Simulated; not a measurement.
## H_O in SiO2 (P3_121), charge 0

Aim: the structure, spin and electronic states of H_O in SiO2 (P3_121) with charge 0. The model is a cell of 72 host atoms with 1 O taken out and 1 H put in.

Calculated with an electronic-structure code; plane-wave PAW DFT, r2SCAN; relaxation and single points of a defect supercell.

### 1. The structure

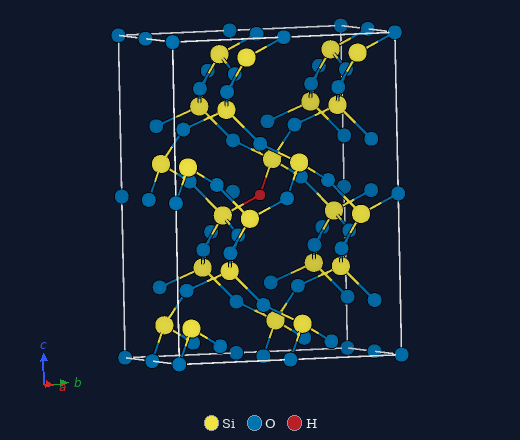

The cell as given, slightly off an axis (silicon yellow, oxygen blue, hydrogen red). Bonds to atoms that aren't drawn are left out. Some periodic images of atoms are drawn too.

The cell holds 72 atoms: 24 Si, 47 O and 1 H. Its edges and angles: a = 9.842 Å, b = 9.842 Å, c = 10.833 Å, α = 90.0°, β = 90.0°, γ = 120.0°. It derives from SiO2 (space group P3_121). Nearest the centre at fractional (0.293, 0.428, 0.559): H14 at 0.00 Å, Si10 at 1.61 Å, Si30 at 1.62 Å, O16 at 2.62 Å, O34 at 2.62 Å, O9 at 2.62 Å, O35 at 2.64 Å, O4 at 2.65 Å.

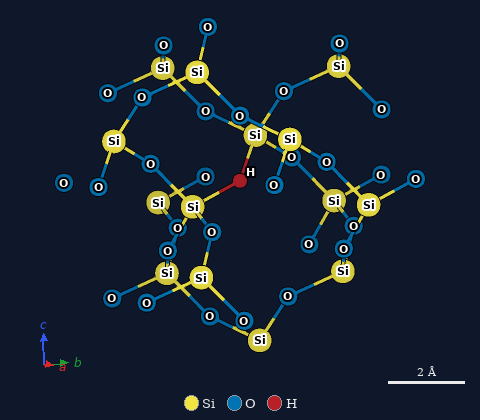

The atoms within 5 Å of the centre. Bonds to atoms that aren't drawn are left out.

The host's dielectric constants go in as inputs: (2.49, 2.49, 2.52) for the electrons alone, (4.64, 4.64, 4.86) with the ions, computed on the host (DFPT, PBEsol, on the r2SCAN cell), and a cell off the functional's own equilibrium shifts the ionic part.

The cell's shortest repeat is 9.8 Å.

Spin is on, and the cell's moment is fixed at 1 μB.

### 2. Geometry, r2SCAN

Each atom starts 0.05 Å or so off its site in a random direction. Forces are taken at one point at (¼, ¼, ¼). The electron count is odd, so at least one spin is unpaired; this run locks the moment at 1 μB.

The input, q0_M1.relax/input.yaml:

```yaml
crystal:
  lattice:
    - [9.84220413, 0.0, 0.0]
    - [-4.92110207, 8.52359881, 0.0]
    - [0.0, 0.0, 10.83306953]
  atoms:
    - { symbol: Si, position: [0.26551436, 0.26551436, 0.0] }
    - { symbol: Si, position: [0.0, 0.23448564, 0.33333333] }
    - { symbol: Si, position: [0.23448564, 0.0, 0.16666667] }
    - { symbol: O, position: [0.13451903, 0.2066065, 0.39229212] }
    - { symbol: O, position: [0.2933935, 0.42791253, 0.05895878] }
    - { symbol: O, position: [0.07208747, 0.36548097, 0.22562545] }
    - { symbol: O, position: [0.2066065, 0.13451903, 0.10770788] }
    - { symbol: O, position: [0.36548097, 0.07208747, 0.27437455] }
    - { symbol: O, position: [0.42791253, 0.2933935, 0.44104122] }
    - { symbol: Si, position: [0.26551436, 0.26551436, 0.5] }
    - { symbol: Si, position: [0.0, 0.23448564, 0.83333333] }
    - { symbol: Si, position: [0.23448564, 0.0, 0.66666667] }
    - { symbol: O, position: [0.13451903, 0.2066065, 0.89229212] }
    - { symbol: H, position: [0.2933935, 0.42791253, 0.55895878] }
    - { symbol: O, position: [0.07208747, 0.36548097, 0.72562545] }
    - { symbol: O, position: [0.2066065, 0.13451903, 0.60770788] }
    - { symbol: O, position: [0.36548097, 0.07208747, 0.77437455] }
    - { symbol: O, position: [0.42791253, 0.2933935, 0.94104122] }
    - { symbol: Si, position: [0.26551436, 0.76551436, 0.0] }
    - { symbol: Si, position: [0.0, 0.73448564, 0.33333333] }
    - { symbol: Si, position: [0.23448564, 0.5, 0.16666667] }
    - { symbol: O, position: [0.13451903, 0.7066065, 0.39229212] }
    - { symbol: O, position: [0.2933935, 0.92791253, 0.05895878] }
    - { symbol: O, position: [0.07208747, 0.86548097, 0.22562545] }
    - { symbol: O, position: [0.2066065, 0.63451903, 0.10770788] }
    - { symbol: O, position: [0.36548097, 0.57208747, 0.27437455] }
    - { symbol: O, position: [0.42791253, 0.7933935, 0.44104122] }
    - { symbol: Si, position: [0.26551436, 0.76551436, 0.5] }
    - { symbol: Si, position: [0.0, 0.73448564, 0.83333333] }
    - { symbol: Si, position: [0.23448564, 0.5, 0.66666667] }
    - { symbol: O, position: [0.13451903, 0.7066065, 0.89229212] }
    - { symbol: O, position: [0.2933935, 0.92791253, 0.55895878] }
    - { symbol: O, position: [0.07208747, 0.86548097, 0.72562545] }
    - { symbol: O, position: [0.2066065, 0.63451903, 0.60770788] }
    - { symbol: O, position: [0.36548097, 0.57208747, 0.77437455] }
    - { symbol: O, position: [0.42791253, 0.7933935, 0.94104122] }
    - { symbol: Si, position: [0.76551436, 0.26551436, 0.0] }
    - { symbol: Si, position: [0.5, 0.23448564, 0.33333333] }
    - { symbol: Si, position: [0.73448564, 0.0, 0.16666667] }
    - { symbol: O, position: [0.63451903, 0.2066065, 0.39229212] }
    - { symbol: O, position: [0.7933935, 0.42791253, 0.05895878] }
    - { symbol: O, position: [0.57208747, 0.36548097, 0.22562545] }
    - { symbol: O, position: [0.7066065, 0.13451903, 0.10770788] }
    - { symbol: O, position: [0.86548097, 0.07208747, 0.27437455] }
    - { symbol: O, position: [0.92791253, 0.2933935, 0.44104122] }
    - { symbol: Si, position: [0.76551436, 0.26551436, 0.5] }
    - { symbol: Si, position: [0.5, 0.23448564, 0.83333333] }
    - { symbol: Si, position: [0.73448564, 0.0, 0.66666667] }
    - { symbol: O, position: [0.63451903, 0.2066065, 0.89229212] }
    - { symbol: O, position: [0.7933935, 0.42791253, 0.55895878] }
    - { symbol: O, position: [0.57208747, 0.36548097, 0.72562545] }
    - { symbol: O, position: [0.7066065, 0.13451903, 0.60770788] }
    - { symbol: O, position: [0.86548097, 0.07208747, 0.77437455] }
    - { symbol: O, position: [0.92791253, 0.2933935, 0.94104122] }
    - { symbol: Si, position: [0.76551436, 0.76551436, 0.0] }
    - { symbol: Si, position: [0.5, 0.73448564, 0.33333333] }
    - { symbol: Si, position: [0.73448564, 0.5, 0.16666667] }
    - { symbol: O, position: [0.63451903, 0.7066065, 0.39229212] }
    - { symbol: O, position: [0.7933935, 0.92791253, 0.05895878] }
    - { symbol: O, position: [0.57208747, 0.86548097, 0.22562545] }
    - { symbol: O, position: [0.7066065, 0.63451903, 0.10770788] }
    - { symbol: O, position: [0.86548097, 0.57208747, 0.27437455] }
    - { symbol: O, position: [0.92791253, 0.7933935, 0.44104122] }
    - { symbol: Si, position: [0.76551436, 0.76551436, 0.5] }
    - { symbol: Si, position: [0.5, 0.73448564, 0.83333333] }
    - { symbol: Si, position: [0.73448564, 0.5, 0.66666667] }
    - { symbol: O, position: [0.63451903, 0.7066065, 0.89229212] }
    - { symbol: O, position: [0.7933935, 0.92791253, 0.55895878] }
    - { symbol: O, position: [0.57208747, 0.86548097, 0.72562545] }
    - { symbol: O, position: [0.7066065, 0.63451903, 0.60770788] }
    - { symbol: O, position: [0.86548097, 0.57208747, 0.77437455] }
    - { symbol: O, position: [0.92791253, 0.7933935, 0.94104122] }
  host:
    repeats: [2, 2, 2]
    atoms:
      - { symbol: Si, position: [0.53102872, 0.53102872, 0.0] }
      - { symbol: Si, position: [0.0, 0.46897128, 0.66666667] }
      # ... 7 more atoms of the perfect host
basis:
  ecutwfc: 500
  xc_grid: 2
hamiltonian:
  xc: r2scan
  pseudopotentials: { kind: paw, paw: { folder: soft_1 } }
kpoints:
  mp_grid: { grid: [1, 1, 1], shift: [0.25, 0.25, 0.25] }
magnetization:
  spin_polarized: true
  initial_magnetization: 1
  spin_locking: { lock_magnetization: hard }
scf:
  occupations: { method: fixed }
  max_iter: 60
output:
  forces: true
  charged_corrections:
    epsilon: [2.49, 2.49, 2.52]
    static_epsilon: [4.64, 4.64, 4.86]
    defect_position: [0.293394, 0.427913, 0.558959]
relax:
  f_tol: 0.02
  max_steps: 80
  random_displacement: { amplitude: 0.05, seed: 5508 }
checkpoint:
  write: "../q0_M1.relax.run"
  compress: false
  write_wavefunctions: true
  write_every: 100000
```

Started as:

```console
dft run input.yaml --threads 8 --pin off --max-ram 22609MiB --backend cpu --events-out ev --progress --plain --runs-dir out
```

Numbers of over 12 decimals in the logs are rounded to 6 here.

Output:

```text
[... repeated set-up lines and file paths are left out, and long positions are rounded to six places ...]
Warning: This run holds its total moment fixed (magnetization.spin_locking.lock_magnetization: hard) and mixes its density by anderson or broyden (scf.mixing.algorithm, typed or taken by auto). [...]
Engine: dft, aarch64-unknown-linux-gnu
Pseudopotentials: kind: paw
Pseudopotential: Si, paw, valence charge 4, recommended cutoff 500 eV (meta_gga), soft_1/Si.paw
Pseudopotential: O, paw, valence charge 6, recommended cutoff 500 eV (meta_gga), soft_1/O.paw
Pseudopotential: H, paw, valence charge 1, recommended cutoff 500 eV (meta_gga), soft_1/H.paw
Functional definition: r2SCAN
  parameter k0 = 0.174
  parameter k1 = 0.065
  parameter a1 = 4.9479
  exchange = r2scan_x(k0 = k0, k1 = k1, a1 = a1)
  correlation = r2scan_c
Crystal: 72 atoms, lattice volume = 908.797 Å³
Basis set: ecut = 500 eV, 23025 PW (Γ), exchange–correlation on 144×144×160 points (8 copies of the dense FFT grid, shifted against one another)
Bands: 262, of which v1, the nominal top of the filled ones, is band 190 counted from 1 (189 counted from 0)
Symmetry: 1 space group operations
k-points: 1
Non-local potential: Si, projectors of the file, l = 0: 2, l = 1: 2, l = 2: 1
Non-local potential: O, projectors of the file, l = 0: 2, l = 1: 2, l = 2: 1
Non-local potential: H, projectors of the file, l = 0: 2, l = 1: 1
PAW form: soft (Blöchl's): semilocal exchange-correlation on the pseudo side does not see the compensation charge
PAW frozen core: Si, regenerated for the run's functional (the file was generated under x = pbe(κ = 0.804, μ = 0.219515), c = pbe(β = 0.066725))
PAW frozen core: O, regenerated for the run's functional (the file was generated under x = pbe(κ = 0.804, μ = 0.219515), c = pbe(β = 0.066725))
PAW one-centre angular grid: Si, 302 points (default); XC on 160 Gauss nodes
PAW one-centre angular grid: O, 302 points (default); XC on 160 Gauss nodes
PAW one-centre angular grid: H, 302 points (default); XC on 160 Gauss nodes
Initial density: superposition of atomic densities (chi_scale 0.1, normalization cell, long waves kept (reshape's long-wave potential 0.27 eV rms))
Starting moments: Σ|m| = 1 μB on 72 of 72 sites
Initial wavefunctions: pseudopotential atomic-orbital guess
Functional: x = r2scan, c = r2scan; τ floored in thin density (d = 2e-4 eV/Å³)
SCF iter   1: F=—  HF=-42190.177902 eV  |F-HF|=—  |Δ(HF+E_count)|=         —  Δρ=6.51e-2 (↑6.43e-2 ↓6.51e-2)  dr2=1.39e2  dr2_τ=4.01e0  dr2_m=1.59e-1  M=1.000 μB ∫|m|=1.044 μB  β_m=1.20  ethr=3.10e-3  ⟨swp⟩=6.0  Hψ=1730  notcnv=0  defer=138
preconditioner: auto → Resta (q_TF=auto, 2.358 Å⁻¹)  ε∞=2.9  [insulator: Δε(μ)=2.488 eV  Ē_g=15.173 eV  n_scr=212 (ndim 8)  ℏωp=20.8 eV  f_vac=0.003  ε∞_Penn≈2.9]
spin=Collinear: Resta preconditioning applied to the charge; magnetization (m = ρ↑ − ρ↓) channel mixes plain (no charge-response kernel on spin).
SCF iter   2: F=—  HF=-42163.716577 eV  |F-HF|=—  |Δ(HF+E_count)|=    2.65e1  Δρ=3.24e-2 (↑3.24e-2 ↓3.23e-2)  dr2=3.64e1  dr2_τ=4.08e-1  dr2_m=3.72e-3  M=1.000 μB ∫|m|=1.120 μB  β_m=1.20  ethr=3.10e-3  ⟨swp⟩=3.5  Hψ=938  notcnv=0  defer=140  κ⁻¹=1.0e0(r=1)
SCF iter   3: F=—  HF=-42160.927592 eV  |F-HF|=—  |Δ(HF+E_count)|=    2.79e0  Δρ=1.63e-2 (↑1.63e-2 ↓1.63e-2)  dr2=5.09e0  dr2_τ=8.58e-2  dr2_m=2.87e-3  M=1.000 μB ∫|m|=1.127 μB  β_m=1.20  ethr=3.10e-3  ⟨swp⟩=3.0  Hψ=844  notcnv=0  defer=140  κ⁻¹=5.1e-2(r=2)
SCF iter   4: F=—  HF=-42161.479584 eV  |F-HF|=—  |Δ(HF+E_count)|=   5.52e-1  Δρ=9.98e-3 (↑9.95e-3 ↓9.98e-3)  dr2=1.63e0  dr2_τ=3.64e-2  dr2_m=1.07e-3  M=1.000 μB ∫|m|=1.113 μB  β_m=1.20  ethr=1.34e-3  ⟨swp⟩=2.5  Hψ=476  notcnv=0  defer=141  κ⁻¹=8.0e-3(r=3)
SCF iter   5: F=—  HF=-42161.734962 eV  |F-HF|=—  |Δ(HF+E_count)|=   2.55e-1  Δρ=1.31e-3 (↑1.31e-3 ↓1.30e-3)  dr2=4.50e-2  dr2_τ=1.04e-3  dr2_m=9.34e-4  M=1.000 μB ∫|m|=1.111 μB  β_m=1.20  ethr=4.29e-4  ⟨swp⟩=3.5  Hψ=758  notcnv=0  defer=141  κ⁻¹=2.9e-4(r=4)
SCF iter   6: F=—  HF=-42161.753461 eV  |F-HF|=—  |Δ(HF+E_count)|=   1.85e-2  Δρ=9.30e-4 (↑9.01e-4 ↓9.30e-4)  dr2=2.03e-2  dr2_τ=4.80e-4  dr2_m=1.64e-4  M=1.000 μB ∫|m|=1.098 μB  β_m=1.20  ethr=1.19e-5  ⟨swp⟩=3.0  Hψ=714  notcnv=0  defer=141  κ⁻¹=9.9e-5(r=5)
SCF iter   7: F=—  HF=-42161.765967 eV  |F-HF|=—  |Δ(HF+E_count)|=   1.25e-2  Δρ=3.00e-4 (↑3.00e-4 ↓2.97e-4)  dr2=1.76e-3  dr2_τ=4.23e-5  dr2_m=3.82e-5  M=1.000 μB ∫|m|=1.098 μB  β_m=1.20  ethr=5.35e-6  ⟨swp⟩=3.0  Hψ=682  notcnv=0  defer=141  κ⁻¹=1.2e-5(r=6)
SCF iter   8: F=—  HF=-42161.767993 eV  |F-HF|=—  |Δ(HF+E_count)|=   2.03e-3  Δρ=1.40e-4 (↑1.40e-4 ↓1.40e-4)  dr2=5.07e-4  dr2_τ=8.74e-6  dr2_m=1.90e-6  M=1.000 μB ∫|m|=1.096 μB  β_m=1.20  ethr=4.65e-7  ⟨swp⟩=2.0  Hψ=743  notcnv=0  defer=141  κ⁻¹=5.2e-6(r=7)
SCF iter   9: F=—  HF=-42161.768338 eV  |F-HF|=—  |Δ(HF+E_count)|=   3.46e-4  Δρ=6.59e-5 (↑6.59e-5 ↓6.21e-5)  dr2=1.02e-4  dr2_τ=2.08e-6  dr2_m=4.85e-7  M=1.000 μB ∫|m|=1.096 μB  β_m=1.20  ethr=1.34e-7  ⟨swp⟩=3.0  Hψ=888  notcnv=0  defer=141  κ⁻¹=6.8e-7(r=8)
[...]
relax step  14: F+E_penalty+E_count = -42165.25102916 eV  Δ(F+E_penalty+E_count) = -1.868e-3 eV  max|allowed force component| = 2.813e-2 eV/Å  Δτ_max = 0.0345 Å  (8 SCF iters, accepted)
relax step  15: F+E_penalty+E_count = -42165.25142266 eV  Δ(F+E_penalty+E_count) = -3.935e-4 eV  max|allowed force component| = 2.158e-2 eV/Å  Δτ_max = 0.0119 Å  (8 SCF iters, accepted)
relax step  16: F+E_penalty+E_count = -42165.25188695 eV  Δ(F+E_penalty+E_count) = -4.643e-4 eV  max|allowed force component| = 1.888e-2 eV/Å  Δτ_max = 0.0172 Å  (8 SCF iters, accepted)
relax step  17: F+E_penalty+E_count = -42165.25247430 eV  Δ(F+E_penalty+E_count) = -5.874e-4 eV  max|allowed force component| = 1.807e-2 eV/Å  Δτ_max = 0.0282 Å  (9 SCF iters, accepted)
[...]
relax step  18: F+E_penalty+E_count = -42165.25283718 eV  Δ(F+E_penalty+E_count) = -3.629e-4 eV  max|allowed force component| = 1.274e-2 eV/Å  Δτ_max = 0.0252 Å  (9 SCF iters, accepted)
NSCF: frozen V_eff on 1 k-points
the band table was solved once a step of the walk had ended and its energy, with any forces and stress, was formed, with the checks that follow a solve (2872 applications of the Hamiltonian). They found nothing against the state; [...]
iter 1 solved again at ethr=7.79e-12 eV; its pass at ethr=3.10e-3 eV (dr2=2.95e-8 eV) is discarded
SCF iter   1: F=—  HF=-42165.252837 eV  |F-HF|=—  |Δ(HF+E_count)|=         —  Δρ=1.10e-6 (↑1.08e-6 ↓1.10e-6)  dr2=2.95e-8  dr2_τ=5.03e-10  dr2_m=1.06e-10  M=1.000 μB ∫|m|=1.083 μB  β_m=1.20  ethr=7.79e-12  ⟨swp⟩=1.0  Hψ=1460  notcnv=0
SCF iter   2: F=-42165.252837 eV  HF=-42165.252837 eV  |F-HF|=2.07e-8  |Δ(HF+E_count)|=   1.43e-8  Δρ=7.96e-7 (↑7.93e-7 ↓7.96e-7)  dr2=1.73e-8  dr2_τ=2.44e-10  dr2_m=4.78e-12  M=1.000 μB ∫|m|=1.083 μB  ethr=7.79e-12  ⟨swp⟩=2.5  Hψ=912  notcnv=0
SCF 19 converged in 2 iterations: F = -42165.252837 eV  dr2 = 1.73e-8
NSCF: frozen V_eff on 1 k-points
the band table was solved once a step of the walk had ended and its energy, with any forces and stress, was formed, with the checks that follow a solve (1839 applications of the Hamiltonian). They found nothing against the state; [...]
SCF converged after 2 iterations
Stability not checked: this state was not tested for a lower state beside it, because the mixer in use, unlike msr1, does not test its closes by its own steps (another_mixer; see scf.mixing.algorithm and scf.lower_state_search)
Magnetization: 1.0000 μB (190.0000 up, 189.0000 down)
Absolute magnetization: 1.0868 μB (∫|ρ↑−ρ↓|, with the PAW one-centre terms)
Spin contamination: 0.0044 ħ² per cell (⟨S²⟩ above its minimum at these occupations)
Per-site moments (μB) at R_I (Å): [(-8.095048993306509e-6, 0.665709), (7.967377937758278e-5, 0.664795), (2.834671453324179e-5, 0.663097), [... 69 left out ...]
Free energy (F): -42165.252837 eV
Harris-Foulkes:  -42165.252837 eV  (|F-HF|=2.07e-8)
Internal energy: -42165.252837 eV  (E = F + TS)
E sigma→0 (E₀):  -42165.252837 eV
Fermi energy:    5.581840 (↑ 5.581840, ↓ 1.897482) eV
--- Per-component energies (eV) ---
  E_band       = -1924.948702
  E_kinetic    = 9240.403218
  E_local      = -23361.537779  (includes V_loc(G=0)·N_el)
  E_nonlocal   = 2940.953823
  E_hartree    = 8614.685192
  E_xc         = -4659.229442
  E_vxc        = -6132.637980  (∫ρ·V_xc dr)
  E_paw        = -20238.974349  (= ΣΔE_a)
  E_vpaw       = -2224.463653  (= ΣTr[D̂ρ^β])
  E_aug_tail   = 0.013218  (compensation charges beyond the density's cutoff)
  E_vtau       = 382.950041  (kinetic-family band-sum trace: ∫τ·v_τ [+ j·A + Jᵃ·Aᵃ] dr)
  E_ewald      = -14698.231092
  E_core_change = -3.335627  (= ΣΔE_core)
  E_smearing   = -0.000000  (= −TS)
  E_closure    = 0.000000  (closes the sum)
  Σ components = -42165.252837   (vs F -42165.252837, Δ=0.00e0)
--- Forces (eV/Å), atoms counted from 1 ---
  atom   1  Si     0.00302917     0.00092705    -0.00033012
  atom   2  Si     0.00125102    -0.00219016    -0.00220150
  [... 1 atom left out ...]
  atom   4  O      0.00650581    -0.00045118     0.00803010
  [... 4 atoms left out ...]
  atom   9  O     -0.00521031    -0.00725921    -0.00360277
  atom  10  Si     0.00572766    -0.00353245    -0.00820248
  [... 3 atoms left out ...]
  atom  14  H      0.00043731    -0.00029739    -0.00271572
  atom  15  O      0.00319241     0.00825396     0.00416740
  atom  16  O     -0.00254162     0.00286304     0.00428249
  [... 9 atoms left out ...]
  atom  26  O      0.00305527    -0.00928721     0.00709929
  [... 3 atoms left out ...]
  atom  30  Si    -0.00111463     0.00800055     0.00295348
  [... 3 atoms left out ...]
  atom  34  O      0.00236274    -0.00871620     0.00036084
  atom  35  O     -0.00196425    -0.01018507    -0.00324998
  [... 37 atoms left out ...]
  max |Σ_I F_I| component: 1.90e-3 eV/Å
--- Band table (eV) ---
  k-point 0 ↑: bands = ["-18.2401", "-18.1031", "-18.0727", "-18.0131", [... 254 left out ...] "14.7966", "14.8450", "14.8642", "14.9700"]
  k-point 0 ↓: bands = ["-18.2363", "-18.0986", "-18.0702", "-18.0091", [... 254 left out ...] "14.8270", "14.8711", "14.9078", "15.0116"]
--- Relaxed structure (18 steps of the walk, 16 accepted, 0 SCFs on fresh bases) ---
  F+E_penalty+E_count = -42165.25283718 eV   max|allowed force component| = 1.274e-2 eV/Å
  atoms:
    - { symbol: Si, position: [0.269226, 0.270280, -7.478291197493603e-5] }
    - { symbol: Si, position: [0.003898, 0.230455, 0.331986] }
    [... 1 atom left out ...]
    - { symbol: O, position: [0.140261, 0.199241, 0.383283] }
    [... 4 atoms left out ...]
    - { symbol: O, position: [0.433076, 0.267418, 0.440495] }
    - { symbol: Si, position: [0.274764, 0.259331, 0.489551] }
    [... 3 atoms left out ...]
    - { symbol: H, position: [0.315252, 0.417937, 0.529517] }
    - { symbol: O, position: [0.060292, 0.373547, 0.735118] }
    - { symbol: O, position: [0.207779, 0.142905, 0.608412] }
    [... 9 atoms left out ...]
    - { symbol: O, position: [0.359467, 0.572939, 0.277175] }
    [... 3 atoms left out ...]
    - { symbol: Si, position: [0.222512, 0.512084, 0.675266] }
    [... 3 atoms left out ...]
    - { symbol: O, position: [0.194073, 0.650706, 0.620270] }
    - { symbol: O, position: [0.354667, 0.578146, 0.784446] }
    [... 37 atoms left out ...]
```

Elapsed: 5.9 min, on 8 threads of Arm Neoverse V2, shared host; peak memory 3.6 GiB.

(Continued in part 2 of 2.)

[Logs are printed without paths, hosts, clocks, repeated set-up lines and the standing remarks that a program may print on its own settings, such as how far it seeks lower states.]

[Hosts, paths, dates, database ids (printed as entryN), source tags and the programs' standing remarks are cut or masked in the printed files.]

[A defect's name tells the site on which it was built; relaxed atoms can leave that site.]

[For some hosts the program warned that the k-mesh of the response run may be too coarse for force constants and the static dielectric constant; such warnings are not shown here.]
